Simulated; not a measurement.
# Sc: single points about a listed cell

A set of self-consistent runs on Sc under moves of single atoms, swapped elements, distortions that keep the symmetry, other functionals, to map its energy surface near the listed cell.

Method: DFT PBE, scalar-relativistic, plane waves, PAW.

1 further run of the same task is left out (set aside as unsound or not needed).

## Step 1: The starting structure

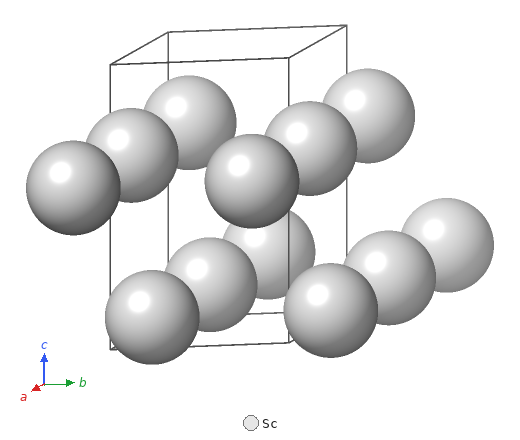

The starting structure, seen slightly off an axis (scandium white). 3×2×1 cells are drawn.

Coordinates:

```
Sc
1.0
     3.30880    0.00000    0.00000
    -1.65440    2.86550    0.00000
     0.00000    0.00000    5.26800
Sc
2
Direct
  0.33333 0.66667 0.25000
  0.66667 0.33333 0.75000
```

The structure comes from the Crystallography Open Database.

## Step 2: A change within the space group

What differs from the listed cell: strain xx, yy, zz, yz, xz, xy = -1.1, -1.1, +7.9, +0.0, +0.0, +0.0 %.

input.yaml reads:

```yaml
crystal:
  lattice:
    - [3.2708128974, 0.0, 0.0]
    - [-1.6354064487, 2.8326070602, 0.0]
    - [0.0, 0.0, 5.68164336]
  atoms:
    - { symbol: Sc, position: [0.3333333333, 0.6666666667, 0.25] }
    - { symbol: Sc, position: [0.6666666667, 0.3333333333, 0.75] }
basis:
  ecutwfc: 420
kpoints:
  mp_grid: { grid: [15, 15, 8] }
hamiltonian:
  xc: pbe
scf:
  occupations: { method: gaussian, width: 0.1 }
output:
  forces: true
  stress: true
  eigenvalues: true
```

The run is started by

```console
$ dft run input.yaml --threads 1 --pin off --max-ram 1331MiB --backend cpu --events-out ev --progress --plain --runs-dir out
```

Standard output, shortened:

```text
Warning: RAYON_NUM_THREADS=1 ignored (pool sized by the plan → 1); use --threads N
[...]
Pseudopotentials: kind: paw
Pseudopotential: Sc, paw, valence charge 11, recommended cutoff 420 eV (normal), Sc.paw
Functional definition: PBE
[...]
Crystal: 2 atoms, lattice volume = 52.640 Å³
Basis set: ecut = 420 eV, 1051 PW (Γ), exchange–correlation on 48×48×80 points (8 copies of the dense FFT grid, shifted against one another)
Bands: 15, of which v1, the nominal top of the filled ones, is band 11 counted from 1 (10 counted from 0)
Symmetry: 24 space group operations
Space group: P63/mmc (ITA 194), of the structure as read, at distance tolerance 3.7e-5 Å
k-points: 135 of 1800
[...]
SCF iter   1: F=—  HF=-4271.513993 eV  |F-HF|=—  |Δ(HF+E_count)|=         —  Δρ=1.97e-3  dr2=2.03e-3  ethr=1.77e-3  ⟨swp⟩=3.1  Hψ=8317  notcnv=0
[...]
SCF iter   6: F=-4271.513369 eV  HF=-4271.513369 eV  |F-HF|=3.06e-10  |Δ(HF+E_count)|=   1.54e-8  Δρ=1.18e-6  dr2=3.82e-10  ethr=7.26e-11  ⟨swp⟩=2.1  Hψ=6059  notcnv=0
[...]
SCF converged after 6 iterations
Free energy (F): -4271.513369 eV
[...]
E sigma→0 (E₀):  -4271.500562 eV
Entropy (-TS):   -0.025613 eV (-12.807 meV/atom)
Fermi energy:    8.542086 eV
[...]
--- Forces (eV/Å), atoms counted from 1 ---
  atom   1  Sc     0.00000000    -0.00000000     0.00000000
  atom   2  Sc     0.00000000     0.00000000     0.00000000
[...]
--- Stress (GPa, compression-positive) ---
       -0.591469      -0.000000       0.000000
       -0.000000      -0.591469       0.000000
        0.000000       0.000000      -7.315274
  P = ⅓ Tr σ = -2.8327 GPa (-28.327 kbar)
--- Band table (eV; the first three rows and the last of 135) ---
  k-point 0: bands = ["-41.0709", "-41.0373", "-19.7949", "-19.5301", "-19.5301", "-19.5300", "-19.5011", "-19.5011", "3.5336", "6.7191", "8.3516", "9.7288", "10.1085", "10.1085", "10.3811"]
[...]
```

Wall time 9.5 s (1 thread of an x86-64 CPU, shared host); peak memory 0.4 GiB.

## Step 3: A distortion that keeps the symmetry

What differs from the listed cell: strain xx, yy, zz, yz, xz, xy = +1.2, +1.2, +7.2, +0.0, +0.0, +0.0 %.

Changes to input.yaml since step 2:

```diff
@@ -2,5 +2,5 @@
   lattice:
-    - [3.2708128974, 0.0, 0.0]
-    - [-1.6354064487, 2.8326070602, 0.0]
-    - [0.0, 0.0, 5.68164336]
+    - [3.347113777, 0.0, 0.0]
+    - [-1.6735568884, 2.8986855601, 0.0]
+    - [0.0, 0.0, 5.64508344]
   atoms:
```

The run is started by

```console
$ dft run input.yaml --threads 1 --pin off --max-ram 1331MiB --backend cpu --events-out ev --progress --plain --runs-dir out
```

Standard output, shortened:

```text
Warning: RAYON_NUM_THREADS=1 ignored (pool sized by the plan → 1); use --threads N
[...]
[... 3 set-up lines as earlier in the session ...]
[...]
Crystal: 2 atoms, lattice volume = 54.770 Å³
Basis set: ecut = 420 eV, 1099 PW (Γ), exchange–correlation on 48×48×80 points (8 copies of the dense FFT grid, shifted against one another)
Bands: 15, of which v1, the nominal top of the filled ones, is band 11 counted from 1 (10 counted from 0)
[... 1 set-up line as earlier in the session ...]
Space group: P63/mmc (ITA 194), of the structure as read, at distance tolerance 3.8e-5 Å
k-points: 135 of 1800
[...]
SCF iter   1: F=—  HF=-4271.500627 eV  |F-HF|=—  |Δ(HF+E_count)|=         —  Δρ=1.89e-3  dr2=1.92e-3  ethr=1.77e-3  ⟨swp⟩=3.1  Hψ=8341  notcnv=0
[...]
SCF iter   6: F=-4271.500175 eV  HF=-4271.500175 eV  |F-HF|=4.58e-10  |Δ(HF+E_count)|=   1.44e-8  Δρ=1.41e-6  dr2=5.77e-10  ethr=1.01e-10  ⟨swp⟩=2.1  Hψ=6065  notcnv=0
[...]
SCF converged after 6 iterations
Free energy (F): -4271.500175 eV
[...]
E sigma→0 (E₀):  -4271.487096 eV
Entropy (-TS):   -0.026158 eV (-13.079 meV/atom)
Fermi energy:    8.113685 eV
[...]
--- Forces (eV/Å), atoms counted from 1 ---
  atom   1  Sc    -0.00000000    -0.00000000     0.00000000
  atom   2  Sc     0.00000000     0.00000000    -0.00000000
[...]
--- Stress (GPa, compression-positive) ---
       -3.110516      -0.000000      -0.000000
       -0.000000      -3.110516       0.000000
       -0.000000       0.000000      -7.459665
  P = ⅓ Tr σ = -4.5602 GPa (-45.602 kbar)
--- Band table (eV; the first three rows and the last of 135) ---
  k-point 0: bands = ["-41.6001", "-41.5681", "-20.3118", "-20.0842", "-20.0842", "-20.0629", "-20.0537", "-20.0537", "3.1927", "6.4157", "8.0490", "9.4061", "9.6119", "9.6119", "9.9005"]
[...]
```

Run time: 9.7 s. Hardware: 1 thread of an x86-64 CPU, shared host; peak memory 0.41 GiB.

## Step 4: One atom moved

Against the listed cell: atom 2 (Sc) moved by 0.38 Å.

input.yaml reads:

```yaml
crystal:
  lattice:
    - [3.3087978973, 0.0, 0.0]
    - [-1.6543989486, 2.865503035, 0.0]
    - [0.0, 0.0, 5.268]
  atoms:
    - { symbol: Sc, position: [0.3333333333, 0.6666666667, 0.25] }
    - { symbol: Sc, position: [0.7321002041, 0.4642004081, 0.75] }
basis:
  ecutwfc: 420
kpoints:
  mp_grid: { grid: [12, 12, 8] }
hamiltonian:
  xc: pbe
scf:
  occupations: { method: gaussian, width: 0.1 }
output:
  forces: true
  stress: true
  eigenvalues: true
```

The run is started by

```console
$ dft run input.yaml --threads 1 --pin off --max-ram 1331MiB --backend cpu --events-out ev --progress --plain --runs-dir out
```

Standard output, shortened:

```text
Warning: RAYON_NUM_THREADS=1 ignored (pool sized by the plan → 1); use --threads N
[...]
[... 3 set-up lines as earlier in the session ...]
[...]
Crystal: 2 atoms, lattice volume = 49.948 Å³
Basis set: ecut = 420 eV, 977 PW (Γ), exchange–correlation on 48×48×72 points (8 copies of the dense FFT grid, shifted against one another)
Bands: 15, of which v1, the nominal top of the filled ones, is band 11 counted from 1 (10 counted from 0)
Symmetry: 8 space group operations
Space group: Cmcm (ITA 63), of the structure as read, at distance tolerance 3.7e-5 Å
k-points: 215 of 1152
[...]
SCF iter   1: F=—  HF=-4271.540658 eV  |F-HF|=—  |Δ(HF+E_count)|=         —  Δρ=1.89e-3  dr2=1.37e-3  ethr=1.77e-3  ⟨swp⟩=3.1  Hψ=13323  notcnv=0
[...]
SCF iter   6: F=-4271.540221 eV  HF=-4271.540221 eV  |F-HF|=1.75e-10  |Δ(HF+E_count)|=   3.02e-9  Δρ=1.20e-6  dr2=4.25e-10  ethr=4.63e-11  ⟨swp⟩=2.1  Hψ=10012  notcnv=0
[...]
SCF converged after 6 iterations
Free energy (F): -4271.540221 eV
[...]
E sigma→0 (E₀):  -4271.529866 eV
Entropy (-TS):   -0.020709 eV (-10.354 meV/atom)
Fermi energy:    9.122753 eV
[...]
--- Forces (eV/Å), atoms counted from 1 ---
  atom   1  Sc     0.00000000     0.40379745     0.00000000
  atom   2  Sc    -0.00000000    -0.40379745     0.00000000
[...]
--- Stress (GPa, compression-positive) ---
        1.465054      -0.000000       0.000000
       -0.000000      -2.521520       0.000000
        0.000000       0.000000      -0.693118
  P = ⅓ Tr σ = -0.5832 GPa (-5.832 kbar)
--- Band table (eV; the first three rows and the last of 215) ---
  k-point 0: bands = ["-40.3476", "-40.2813", "-19.1731", "-18.8475", "-18.7918", "-18.7846", "-18.7500", "-18.7479", "4.0139", "7.4641", "9.5395", "10.4244", "10.6012", "10.8913", "11.0698"]
[...]
```

It took 16 s on 1 thread of an x86-64 CPU, shared host; peak memory 0.44 GiB.

## Step 5: One element swapped, cell strained: Sc → In, first probe

Against the listed cell: In takes all sites of Sc, and lengths are scaled by 0.901 as a first guess of the size; strain xx, yy, zz, yz, xz, xy = +2.3, +2.3, -6.7, +0.0, +0.0, +0.0 %.

input.yaml reads:

```yaml
crystal:
  lattice:
    - [3.049676825, 0.0, 0.0]
    - [-1.5248384125, 2.6410976038, 0.0]
    - [0.0, 0.0, 4.4281826293]
  atoms:
    - { symbol: In, position: [0.3333333333, 0.6666666667, 0.25] }
    - { symbol: In, position: [0.6666666667, 0.3333333333, 0.75] }
basis:
  ecutwfc: 420
kpoints:
  mp_grid: { grid: [6, 6, 4] }
hamiltonian:
  xc: pbe
scf:
  occupations: { method: gaussian, width: 0.1 }
output:
  forces: true
  stress: true
  eigenvalues: true
```

The run is started by

```console
$ dft run input.yaml --threads 1 --pin off --max-ram 1331MiB --backend cpu --events-out ev --progress --plain --runs-dir out
```

Standard output, shortened:

```text
[...]
SCF converged after 6 iterations
Free energy (F): -11193.708686 eV
[...]
E sigma→0 (E₀):  -11193.704733 eV
Entropy (-TS):   -0.007905 eV (-3.953 meV/atom)
Fermi energy:    17.538862 eV
[...]
--- Forces (eV/Å), atoms counted from 1 ---
  atom   1  In    -0.00000000     0.00000000     0.00000000
  atom   2  In    -0.00000000    -0.00000000     0.00000000
[...]
--- Stress (GPa, compression-positive) ---
       46.144210       0.000000       0.000000
        0.000000      46.144210       0.000000
        0.000000       0.000000      54.868463
  P = ⅓ Tr σ = 49.0523 GPa (490.523 kbar)
--- Band table (eV; the first three rows and the last of 21) ---
  k-point 0: bands = ["1.0090", "1.5019", "1.5019", "1.5021", "1.5021", "1.6311", "1.6311", "1.6355", "2.2554", "2.2554", "4.0871", "12.2365", "14.2232", "26.2118", "26.2118", "27.4397", "28.7383"]
[...]
```

It took 2.1 s on 1 thread of an x86-64 CPU, shared host; peak memory 0.3 GiB.

## Step 6: One element swapped, cell strained: Sc → In

Changes to input.yaml since step 5:

```diff
@@ -11,3 +11,3 @@
 kpoints:
-  mp_grid: { grid: [6, 6, 4] }
+  mp_grid: { grid: [15, 15, 10] }
 hamiltonian:
@@ -20 +20,2 @@
   eigenvalues: true
+  populations: true
```

The run is started by

```console
$ dft run input.yaml --threads 1 --pin off --max-ram 1331MiB --backend cpu --events-out ev --progress --plain --runs-dir out
```

Standard output, shortened:

```text
Warning: RAYON_NUM_THREADS=1 ignored (pool sized by the plan → 1); use --threads N
[...]
[... 1 set-up line as earlier in the session ...]
Pseudopotential: In, paw, valence charge 13, recommended cutoff 420 eV (normal), In.paw
[... 1 set-up line as earlier in the session ...]
[...]
Crystal: 2 atoms, lattice volume = 35.667 Å³
Basis set: ecut = 420 eV, 699 PW (Γ), exchange–correlation on 48×48×60 points (8 copies of the dense FFT grid, shifted against one another)
Bands: 17, of which v1, the nominal top of the filled ones, is band 13 counted from 1 (12 counted from 0)
[... 1 set-up line as earlier in the session ...]
Space group: P63/mmc (ITA 194), of the structure as read, at distance tolerance 3.3e-5 Å
k-points: 162 of 2250
[...]
SCF iter   1: F=—  HF=-11193.706063 eV  |F-HF|=—  |Δ(HF+E_count)|=         —  Δρ=2.03e-3  dr2=1.48e-3  ethr=1.77e-3  ⟨swp⟩=5.6  Hψ=13532  notcnv=0
[...]
SCF iter   6: F=-11193.704259 eV  HF=-11193.704259 eV  |F-HF|=5.70e-9  |Δ(HF+E_count)|=   2.31e-8  Δρ=5.00e-6  dr2=5.81e-9  ethr=1.87e-10  ⟨swp⟩=3.6  Hψ=10076  notcnv=0
[...]
SCF converged after 6 iterations
Free energy (F): -11193.704259 eV
[...]
E sigma→0 (E₀):  -11193.701898 eV
Entropy (-TS):   -0.004721 eV (-2.361 meV/atom)
Fermi energy:    17.017721 eV
[...]
--- Forces (eV/Å), atoms counted from 1 ---
  atom   1  In     0.00000000     0.00000000     0.00000000
  atom   2  In     0.00000000    -0.00000000     0.00000000
[...]
--- Stress (GPa, compression-positive) ---
       45.664216       0.000000       0.000000
        0.000000      45.664216       0.000000
        0.000000       0.000000      54.985084
  P = ⅓ Tr σ = 48.7712 GPa (487.712 kbar)
--- Band table (eV; the first three rows and the last of 162) ---
  k-point 0: bands = ["1.0052", "1.4977", "1.4977", "1.4977", "1.4977", "1.6266", "1.6266", "1.6314", "2.2511", "2.2511", "4.0857", "12.2352", "14.2216", "26.2099", "26.2099", "27.4389", "28.7374"]
[...]
--- Löwdin populations: 2 sites ---
  site symbol       q [e]
     0     In     12.9710
     1     In     12.9710
  spilling = 0.002228 (of n_electrons = 26.000000)
```

Wall time 13 s (1 thread of an x86-64 CPU, shared host); peak memory 0.37 GiB.

Per atom:

```tsv
atom	Löwdin electrons
In1	12.97
In2	12.97
```

(Continued in part 2 of 2.)
